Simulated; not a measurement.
# Sensitivity of the G0W0 gap of Cs2TlCoF6 (Fm-3m)

A base run on Cs2TlCoF6 (Fm-3m), then changed inputs.

Main program and level: unnamed code; G0W0 on PBE, plane waves, PAW; PAW set soft_1.

In doubt: one-shot GW on d or f shells is unsure, so the values of those runs are not to be relied on.

## 1. Set-up

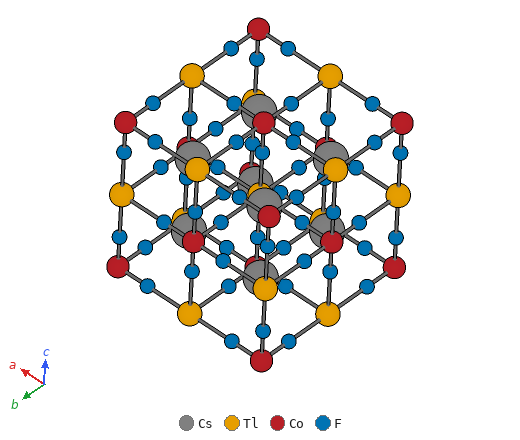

The starting structure, seen from a free direction (caesium grey, thallium orange, cobalt red, fluorine blue). This picture shows the conventional cell, with its axes. Some periodic images of atoms are drawn too.

The cell and positions are those that the Materials Project relaxed with its own functionals (PBE, PBE+U or r2SCAN), kept fixed. Spin-orbit coupling is left out unless a step names it.

## 2. The base run: 2×2×2 mesh, 493 empty bands, screening to 108 eV, PAW set soft_1 files

G0W0 replaces the xc potential by the self-energy, built once from these orbitals. Only a window of levels is corrected, while the sums run over the empty bands that the input names. This step takes PAW set soft_1 files.

Contents of input.yaml:

```yaml
crystal:
  lattice:
    - [0.0, 4.5913357458, 4.5913357458]
    - [4.5913357458, 0.0, 4.5913357458]
    - [4.5913357458, 4.5913357458, 0.0]
  atoms:
    - { symbol: Cs, position: [0.25, 0.25, 0.25] }
    - { symbol: Cs, position: [0.75, 0.75, 0.75] }
    - { symbol: Tl, position: [0.5, 0.5, 0.5] }
    - { symbol: Co, position: [0.0, 0.0, 0.0] }
    - { symbol: F, position: [0.206089, 0.206089, 0.793911] }
    - { symbol: F, position: [0.206089, 0.793911, 0.793911] }
    - { symbol: F, position: [0.793911, 0.793911, 0.206089] }
    - { symbol: F, position: [0.206089, 0.793911, 0.206089] }
    - { symbol: F, position: [0.793911, 0.206089, 0.793911] }
    - { symbol: F, position: [0.793911, 0.206089, 0.206089] }
kpoints:
  mp_grid: { grid: [2, 2, 2] }
hamiltonian:
  xc: pbe
  pseudopotentials: { kind: paw, paw: { folder: soft_1 } }
scf:
  occupations: { method: fixed }
gw:
  n_empty_bands: 493
  ecut_chi: 108
  qp_bands: [v3, c3]
  qp_kpoints: band_edges
  screening: { model: contour_deformation }
```

The run is started by

```bash
$ dft run input.yaml --threads 2 --pin off --max-ram 92160MiB --backend cuda --events-out ev --progress --plain --runs-dir out --devices 1 --max-vram 13GiB
```

Numbers of over 12 decimals in the logs are rounded to 6 here.

The program printed:

```text
GPUs: using 1 of 1 available (devices: 1).
Engine: dft, x86_64-unknown-linux-gnu
Pseudopotentials: kind: paw
Pseudopotential: Cs, paw, valence charge 9, recommended cutoff 420 eV (normal), soft_1/Cs.paw
Pseudopotential: Tl, paw, valence charge 13, recommended cutoff 420 eV (normal), soft_1/Tl.paw
Pseudopotential: Co, paw, valence charge 17, recommended cutoff 420 eV (normal), soft_1/Co.paw
Pseudopotential: F, paw, valence charge 7, recommended cutoff 420 eV (normal), soft_1/F.paw
Functional definition: PBE
  parameter kappa = 0.804
  parameter beta = 0.066725
  exchange = pbe_x(kappa = kappa, mu = beta*pi^2/3)
  correlation = pbe_c(beta = beta)
device memory: the entry about to start is reckoned to put 2.6 GiB on a device that reports 65.0 GiB free (of which the cap on the GPU budget leaves the run 13.0 GiB)
GPU FFT provider: cuFFT
GPU libraries: cuBLAS 13.8.2, cuFFT 12.4.0, cuSOLVER 12.3.4
Crystal: 10 atoms, lattice volume = 193.574 Å³
Basis set: ecut = 420 eV, 3767 PW (Γ)
Bands: 55, of which v1, the nominal top of the filled ones, is band 45 counted from 1 (44 counted from 0)
Symmetry: 48 space group operations
Space group: Fm-3m (ITA 225), of the structure as read, at distance tolerance 5.8e-5 Å
k-points: 3 of 8
Non-local potential: Cs, projectors of the file, l = 0: 3, l = 1: 2, l = 2: 2, l = 3: 2
Non-local potential: Tl, projectors of the file, l = 0: 2, l = 1: 2, l = 2: 2, l = 3: 1
Non-local potential: Co, projectors of the file, l = 0: 3, l = 1: 2, l = 2: 3, l = 3: 1
Non-local potential: F, projectors of the file, l = 0: 2, l = 1: 2, l = 2: 1
PAW form: soft (Blöchl's): semilocal exchange-correlation on the pseudo side does not see the compensation charge
PAW one-centre angular grid: Cs, 194 points (default); XC on 64 Gauss nodes
PAW one-centre angular grid: Tl, 590 points (default); XC on 64 Gauss nodes
PAW one-centre angular grid: Co, 590 points (default); XC on 64 Gauss nodes
PAW one-centre angular grid: F, 110 points (default); XC on 64 Gauss nodes
Initial density: superposition of atomic densities (chi_scale 0.1, normalization cell, long waves kept (reshape's long-wave potential 0.02 eV rms))
Initial wavefunctions: pseudopotential atomic-orbital guess
GPU buffer pool allocated for 91125 grid points (all kernels)
GPU transforms: local potential and band sums: pruned to the plane-wave sphere, on 45×45×45
Functional: x = pbe(κ = 0.804, μ = 0.219515), c = pbe(β = 0.066725)
SCF iter   1: F=—  HF=-32793.001847 eV  |F-HF|=—  |Δ(HF+E_count)|=         —  Δρ=3.15e-1  dr2=1.55e2  ethr=3.10e-3  ⟨swp⟩=5.0  Hψ=524  notcnv=0  defer=23
preconditioner: auto → Resta (q_TF=auto, 2.401 Å⁻¹)  ε∞=4.6  [insulator: Δε(μ)=0.090 eV  Ē_g=12.672 eV  n_scr=58 (ndim 8)  ℏωp=24.2 eV  f_vac=0.009  ε∞_Penn≈4.6]
[...]
E_local      = -10957.844769  (includes V_loc(G=0)·N_el)
  E_nonlocal   = 1317.035516
  E_hartree    = 4612.331017
  E_xc         = -1100.680848
  E_vxc        = -1110.736280  (∫ρ·V_xc dr)
  E_paw        = -23100.366143  (= ΣΔE_a)
  E_vpaw       = -1234.010196  (= ΣTr[D̂ρ^β])
  E_aug_tail   = 0.004028  (compensation charges beyond the density's cutoff)
  E_ewald      = -5565.685939
  E_smearing   = -0.000000  (= −TS)
  E_closure    = -0.000000  (closes the sum)
  Σ components = -32770.429858   (vs F -32770.429858, Δ=0.00e0)
--- Band table (eV) ---
  k-point 0: bands = [... 41 lower, 2.7623, 5.2048, 5.2048, 5.2048, 6.8379, 6.8379, 9.4681, 9.4681, ... 6 higher]
  k-point 1: bands = [... 41 lower, 3.6170, 5.1530, 5.1964, 5.1964, 6.5514, 6.5514, 9.5134, 10.1256, ... 6 higher]
  k-point 2: bands = [... 41 lower, 2.7547, 5.1364, 5.2117, 5.2117, 6.8471, 7.1390, 9.5249, 10.1347, ... 6 higher]
--- G₀W₀: contour deformation, 7 samples at zero and on the imaginary axis and 1 off it, 8 q-points, 493 empty bands' worth ---
  eigenvalues of the whole cell's RPA ε∞ on this k-mesh (on a slab, of 1 + 4πα/V) = 3.3147, 3.3147, 3.3147; static W/v taken at q = 0 is 0.301685
  bands read: the sum over 538 bands ends inside a degenerate multiplet in 2 slots, whose members it reads at an even weight; the widest, k=0: bands 537 to 539 (counted from 1) at 2/3 each
  gw.qp_kpoints: band_edges: 3 of 3 stored k-points solved, in 1 pass; an edge of the gap read off the rows below is read off those points alone
  `?` marks the rows in doubt; gw_qp.tsv's column doubts and the gw_qp event give each row's grounds
    ik  band        ε_KS         Σx   Σc(E_QP)       V_xc       Z   E_QP_lin       E_QP  E_QP is
     0    43      5.2048   -41.9392     8.5480   -32.7937  0.6483     4.5872     4.6073  root
     0    44      5.2048   -41.9392     8.5480   -32.7937  0.6483     4.5872     4.6073  root
     0    45      5.2048   -41.9392     8.5480   -32.7937  0.6483     4.5872     4.6073  root
     0    46      6.8379   -24.1470    -6.5424   -32.6047  0.6654     8.8583     8.7533  root ?
     0    47      6.8379   -24.1470    -6.5424   -32.6047  0.6654     8.8583     8.7533  root ?
     0    48      9.4681    -7.0640    -3.4717   -11.2609  0.8045    10.2040    10.1933  root
     1    43      5.1530   -41.8475     8.5761   -32.6886  0.6451     4.5500     4.5702  root
     1    44      5.1964   -41.9801     8.5716   -32.8165  0.6473     4.5845     4.6044  root
     1    45      5.1964   -41.9801     8.5716   -32.8165  0.6473     4.5845     4.6044  root
     1    46      6.5514   -22.5687    -6.3936   -30.8105  0.6817     8.5186     8.3996  root ?
     1    47      6.5514   -22.5687    -6.3936   -30.8105  0.6817     8.5186     8.3996  root ?
     1    48      9.5134    -7.7729    -3.4587   -11.9636  0.8060    10.2584    10.2454  root
     2    43      5.1364   -41.8729     8.6014   -32.6888  0.6440     4.5329     4.5536  root
     2    44      5.2117   -42.1667     8.6126   -32.9631  0.6472     4.6011     4.6206  root
     2    45      5.2117   -42.1667     8.6126   -32.9631  0.6472     4.6011     4.6206  root
     2    46      6.8471   -24.2374    -6.5536   -32.7091  0.6646     8.8713     8.7651  root ?
     2    47      7.1390   -24.1240    -6.1793   -32.1202  0.6610     9.0417     8.9559  root
     2    48      9.5249    -8.3892    -3.2432   -12.3812  0.8002    10.2851    10.2737  root
[key lines of the parts left out:]
SCF converged after 14 iterations
Free energy (F): -32770.429858 eV
Fermi energy:    5.211655 eV
```

It took 12 s on 1 × NVIDIA H100 80GB HBM3 (shared by 6 runs) with 2 threads of AMD EPYC 7R13 (Zen 3), shared host; peak memory 1.4 GiB; 10 s of CPU time.

Numbers from this step:

```yaml
bands_summed: 538
rpa_eps_infinity_on_this_mesh_eigenvalues: 3.315, 3.315, 3.315
plane_waves_in_the_screening_matrix: 531
q_points_in_the_mesh: 8
g0w0_gap_on_the_mesh: 3.779 eV
k_of_the_valence_top: 0, -0.5, -0.5
k_of_the_conduction_bottom: 0, 0, -0.5
starting_gap_on_the_mesh: 1.340 eV
z_at_the_valence_top: 0.6472
z_at_the_conduction_bottom: 0.6817
least_direct_g0w0_gap_on_the_computed_points: 3.795 eV
```

The gap on the mesh goes from 1.34 eV to 3.78 eV, a correction of +2.44 eV. The program marks an edge row as in doubt. Between the two edge states, bare exchange in place of the xc potential would open the gap by 17.45 eV, and correlation takes back 15.01 eV.

## 3. Variant: wavefunction cutoff

input.yaml: that of step 2 with these lines changed.

```diff
@@ -24,4 +24,4 @@
 gw:
-  n_empty_bands: 493
-  ecut_chi: 108
+  n_empty_bands: 439
+  ecut_chi: 100
   qp_bands: [v3, c3]
@@ -29 +29,3 @@
   screening: { model: contour_deformation }
+basis:
+  ecutwfc: 300
```

The program printed:

```text
Warning: basis.ecutwfc = 300 eV is below the records' recommended 420 eV, and the density's cutoff is lower with it unless basis.ecutrho_ratio is high enough to keep the records' density cutoff: compare with a run at a higher cutoff
GPUs: using 1 of 1 available (devices: 1).
[...]
GPU FFT provider: cuFFT
GPU libraries: cuBLAS 13.8.2, cuFFT 12.4.0, cuSOLVER 12.3.4
Crystal: 10 atoms, lattice volume = 193.574 Å³
Basis set: ecut = 300 eV, 2277 PW (Γ)
Bands: 55, of which v1, the nominal top of the filled ones, is band 45 counted from 1 (44 counted from 0)
[... 1 set-up line left out ...]
[...]
k-points: 3 of 8
[...]
GPU buffer pool allocated for 64000 grid points (all kernels)
[...]
SCF iter   1: F=—  HF=-32790.875024 eV  |F-HF|=—  |Δ(HF+E_count)|=         —  Δρ=3.19e-1  dr2=1.58e2  ethr=3.10e-3  ⟨swp⟩=4.7  Hψ=522  notcnv=0  defer=23
[...]
SCF iter  13: F=-32767.526921 eV  HF=-32767.526921 eV  |F-HF|=6.54e-9  |Δ(HF+E_count)|=   3.98e-8  Δρ=3.42e-6  dr2=1.68e-8  ethr=1.11e-10  ⟨swp⟩=8.3  Hψ=696  notcnv=0
SCF 1 converged in 13 iterations: F = -32767.526921 eV  dr2 = 1.68e-8
[...]
NSCF: frozen V_eff on 3 k-points
[...]
G₀W₀ screening: q 1/3
[... further progress lines ...]
[...]
SCF converged after 13 iterations
Free energy (F): -32767.526921 eV
[...]
Internal energy: -32767.526921 eV  (E = F + TS)
E sigma→0 (E₀):  -32767.526921 eV
Fermi energy:    5.137167 eV
[...]
--- Band table (eV) ---
  k-point 0: bands = [... 41 lower, 2.7367, 5.1300, 5.1300, 5.1300, 6.7476, 6.7476, 9.4595, 9.4595, ... 6 higher]
  k-point 1: bands = [... 41 lower, 3.5884, 5.0791, 5.1256, 5.1256, 6.4669, 6.4669, 9.5040, 10.1058, ... 6 higher]
  k-point 2: bands = [... 41 lower, 2.7345, 5.0597, 5.1372, 5.1372, 6.7494, 7.0489, 9.5066, 10.1246, ... 6 higher]
[...]
0    43      5.1300   -41.8360     8.5676   -32.6921  0.6457     4.5346     4.5538  root
     0    44      5.1300   -41.8360     8.5676   -32.6921  0.6457     4.5346     4.5538  root
     0    45      5.1300   -41.8360     8.5676   -32.6921  0.6457     4.5346     4.5538  root
     0    46      6.7476   -24.0925    -6.4590   -32.4950  0.6624     8.8065     8.6911  root ?
     0    47      6.7476   -24.0925    -6.4590   -32.4950  0.6624     8.8065     8.6911  root ?
     0    48      9.4595    -7.0297    -3.4547   -11.2237  0.8027    10.2076    10.1987  root
     1    43      5.0791   -41.7532     8.6005   -32.5911  0.6423     4.4982     4.5175  root
     1    44      5.1256   -41.8579     8.5884   -32.6956  0.6449     4.5326     4.5517  root
     1    45      5.1256   -41.8579     8.5884   -32.6956  0.6449     4.5326     4.5517  root
     1    46      6.4669   -22.5909    -6.3263   -30.7968  0.6784     8.4774     8.3465  root ?
     1    47      6.4669   -22.5909    -6.3263   -30.7968  0.6784     8.4774     8.3465  root ?
     1    48      9.5040    -7.7250    -3.4467   -11.9133  0.8042    10.2595    10.2456  root
     2    43      5.0597   -41.7902     8.6248   -32.6063  0.6410     4.4809     4.5005  root
     2    44      5.1372   -42.0531     8.6334   -32.8489  0.6445     4.5477     4.5664  root
     2    45      5.1372   -42.0531     8.6334   -32.8489  0.6445     4.5477     4.5664  root
     2    46      6.7494   -24.1886    -6.4741   -32.6140  0.6618     8.8183     8.7007  root ?
     2    47      7.0489   -24.0530    -6.0872   -31.9821  0.6576     8.9830     8.8907  root
     2    48      9.5066    -8.3255    -3.2283   -12.3173  0.7982    10.2772    10.2701  root
```

It took 9.3 s on 1 × NVIDIA H100 80GB HBM3 (shared by 6 runs) with 2 threads; peak memory 1.2 GiB; 11 s of CPU time.

The G0W0 gap on the mesh is 3.780 eV.

Against the base:

```csv
setting,base,variant
empty bands,493,439
screening cutoff (eV),108,100
typed cutoff,-,300
```

```csv
quantity,variant,base
starting gap on the mesh,1.330,1.340
G0W0 gap on the mesh,3.780,3.779
least direct G0W0 gap on the computed points,3.795,3.795
Z at the valence top,0.645,0.647
Z at the conduction bottom,0.678,0.682
```

## 4. Variant: wider window of levels

input.yaml: that of step 3 with these lines changed.

```diff
@@ -26,6 +26,4 @@
   ecut_chi: 100
-  qp_bands: [v3, c3]
-  qp_kpoints: band_edges
+  qp_bands: [v8, c6]
+  qp_kpoints: [[0, 0, 0]]
   screening: { model: contour_deformation }
-basis:
-  ecutwfc: 300
```

The program printed:

```text
GPUs: using 1 of 1 available (devices: 1).
[...]
GPU FFT provider: cuFFT
GPU libraries: cuBLAS 13.8.2, cuFFT 12.4.0, cuSOLVER 12.3.4
Crystal: 10 atoms, lattice volume = 193.574 Å³
Basis set: ecut = 420 eV, 3767 PW (Γ)
Bands: 55, of which v1, the nominal top of the filled ones, is band 45 counted from 1 (44 counted from 0)
[... 1 set-up line left out ...]
[...]
k-points: 3 of 8
[...]
GPU buffer pool allocated for 91125 grid points (all kernels)
[...]
SCF iter   1: F=—  HF=-32793.001847 eV  |F-HF|=—  |Δ(HF+E_count)|=         —  Δρ=3.15e-1  dr2=1.55e2  ethr=3.10e-3  ⟨swp⟩=5.0  Hψ=524  notcnv=0  defer=23
[...]
SCF iter  14: F=-32770.429858 eV  HF=-32770.429858 eV  |F-HF|=5.25e-9  |Δ(HF+E_count)|=   1.08e-8  Δρ=2.26e-6  dr2=7.27e-9  ethr=1.11e-10  ⟨swp⟩=10.0  Hψ=644  notcnv=0
SCF 1 converged in 14 iterations: F = -32770.429858 eV  dr2 = 7.27e-9
[...]
G₀W₀ screening: q 1/3
[... further progress lines ...]
[...]
SCF converged after 14 iterations
Free energy (F): -32770.429858 eV
[...]
Internal energy: -32770.429858 eV  (E = F + TS)
E sigma→0 (E₀):  -32770.429858 eV
Fermi energy:    5.211655 eV
[...]
--- Band table (eV) ---
  k-point 0: bands = [... 41 lower, 2.7623, 5.2048, 5.2048, 5.2048, 6.8379, 6.8379, 9.4681, 9.4681, ... 6 higher]
  k-point 1: bands = [... 41 lower, 3.6170, 5.1530, 5.1964, 5.1964, 6.5514, 6.5514, 9.5134, 10.1256, ... 6 higher]
  k-point 2: bands = [... 41 lower, 2.7547, 5.1364, 5.2117, 5.2117, 6.8471, 7.1390, 9.5249, 10.1347, ... 6 higher]
[...]
0    38      2.3993   -30.7901     6.3854   -23.2059  0.6927     1.1583     1.2006  root
     0    39      2.7039   -21.1196     2.0933   -17.8813  0.7557     1.5151     1.5590  root
     0    40      2.7623   -31.9028     6.8526   -23.8068  0.6996     1.4412     1.5189  root
     0    41      2.7623   -31.9028     6.8526   -23.8068  0.6996     1.4412     1.5189  root
     0    42      2.7623   -31.9028     6.8526   -23.8068  0.6996     1.4412     1.5189  root
     0    43      5.2048   -41.9392     8.5460   -32.7937  0.6494     4.5852     4.6052  root
     0    44      5.2048   -41.9392     8.5460   -32.7937  0.6494     4.5852     4.6052  root
     0    45      5.2048   -41.9392     8.5460   -32.7937  0.6494     4.5852     4.6052  root
     0    46      6.8379   -24.1470    -6.5066   -32.6047  0.6660     8.9045     8.7890  root ?
     0    47      6.8379   -24.1470    -6.5066   -32.6047  0.6660     8.9045     8.7890  root ?
     0    48      9.4681    -7.0640    -3.4551   -11.2609  0.8045    10.2207    10.2099  root
     0    49      9.4681    -7.0640    -3.4551   -11.2609  0.8045    10.2207    10.2099  root
     0    50      9.4681    -7.0640    -3.4551   -11.2609  0.8045    10.2207    10.2099  root
     0    51     11.0041    -4.6598    -3.6019    -8.9798  0.8283    11.7326    11.7221  root
```

Wall time 9.4 s (1 × NVIDIA H100 80GB HBM3 (shared by 6 runs) with 2 threads); peak memory 1.3 GiB; 11 s of CPU time.

Absolute levels on the run's own zero. QP, by row:

```csv
k index,band,KS (eV),Sigma_x (eV),Sigma_c (eV),Vxc (eV),Z,QP linearised (eV),QP (eV),source,doubts
0,38,2.399,-30.79,6.385,-23.21,0.6927,1.158,1.201,root,
0,39,2.704,-21.12,2.093,-17.88,0.7557,1.515,1.559,root,
0,40,2.762,-31.9,6.853,-23.81,0.6996,1.441,1.519,root,
0,41,2.762,-31.9,6.853,-23.81,0.6996,1.441,1.519,root,
0,42,2.762,-31.9,6.853,-23.81,0.6996,1.441,1.519,root,
0,43,5.205,-41.94,8.546,-32.79,0.6494,4.585,4.605,root,
0,44,5.205,-41.94,8.546,-32.79,0.6494,4.585,4.605,root,
0,45,5.205,-41.94,8.546,-32.79,0.6494,4.585,4.605,root,
0,46,6.838,-24.15,-6.507,-32.6,0.666,8.905,8.789,root,energies_apart
0,47,6.838,-24.15,-6.507,-32.6,0.666,8.905,8.789,root,energies_apart
0,48,9.468,-7.064,-3.455,-11.26,0.8045,10.22,10.21,root,
0,49,9.468,-7.064,-3.455,-11.26,0.8045,10.22,10.21,root,
0,50,9.468,-7.064,-3.455,-11.26,0.8045,10.22,10.21,root,
0,51,11,-4.66,-3.602,-8.98,0.8283,11.73,11.72,root,
```

Against the base:

```csv
setting,base,variant
empty bands,493,439
screening cutoff (eV),108,100
levels asked,v3 to c3,v8 to c6
points asked,band edges,"[[0, 0, 0]]"
```

## 5. Summary of results

| Property | Result |
| --- | --- |
| base | 3.78 eV, 12 s |
| wavefunction cutoff | 3.78 eV, 9.3 s |
| wider window of levels | direct gap at the listed points 4.18 eV, 9.4 s |

Wavefunction cutoff: the gap moves by +0.001 eV (the plane-wave cutoff goes from 420 to 300 eV). The variant differs from the base in empty bands, screening cutoff and typed cutoff together, so the change can't be laid to one of them. Wider window of levels: only the listed points were computed; the least direct gap there is 4.18 eV, with empty bands, screening cutoff, levels asked and points asked changed against the base. All runs here use a coarse mesh and modest cutoffs; they test settings and are not final values. The 2×2×2 mesh is coarse for this cell (its supercell is 13 Å along the shortest edge). The RPA ε∞ on it, from the PBE start, is 3.31; such meshes misread the long-range screening, most where the gap is narrow. Where an edge is built on 6p states of lead, bismuth or thallium, scalar-relativistic gaps usually stand too wide, by a few tenths to over one eV. The runs have no spin polarisation. For a closed low-spin shell that is the natural state; where a d or f shell is open it is a constraint, and the gap is then not the crystal's own. With d states at the gap, one-shot GW leans hard on its start. The many-body steps are scalar-relativistic: spin-orbit coupling is not in them. The program marks a band-edge row as in doubt, so the gap is less sure than its digits.

[Paths, hosts, dates, memory and timing lines, banners, echoed tables and standing remarks are left out of the program output.]

[Logs are printed without paths, hosts, clocks, repeated set-up lines and the standing remarks that a program may print on its own settings, such as how far it seeks lower states.]

[Runs of the session that timed out or met a known fault of the program may be left out.]

[Cells called generated may have been cut or substituted from an entry of the Crystallography Open Database or the Materials Project.]

[Hosts, paths, dates, database ids (printed as entryN), source tags and the programs' standing remarks are cut or masked in the printed files.]
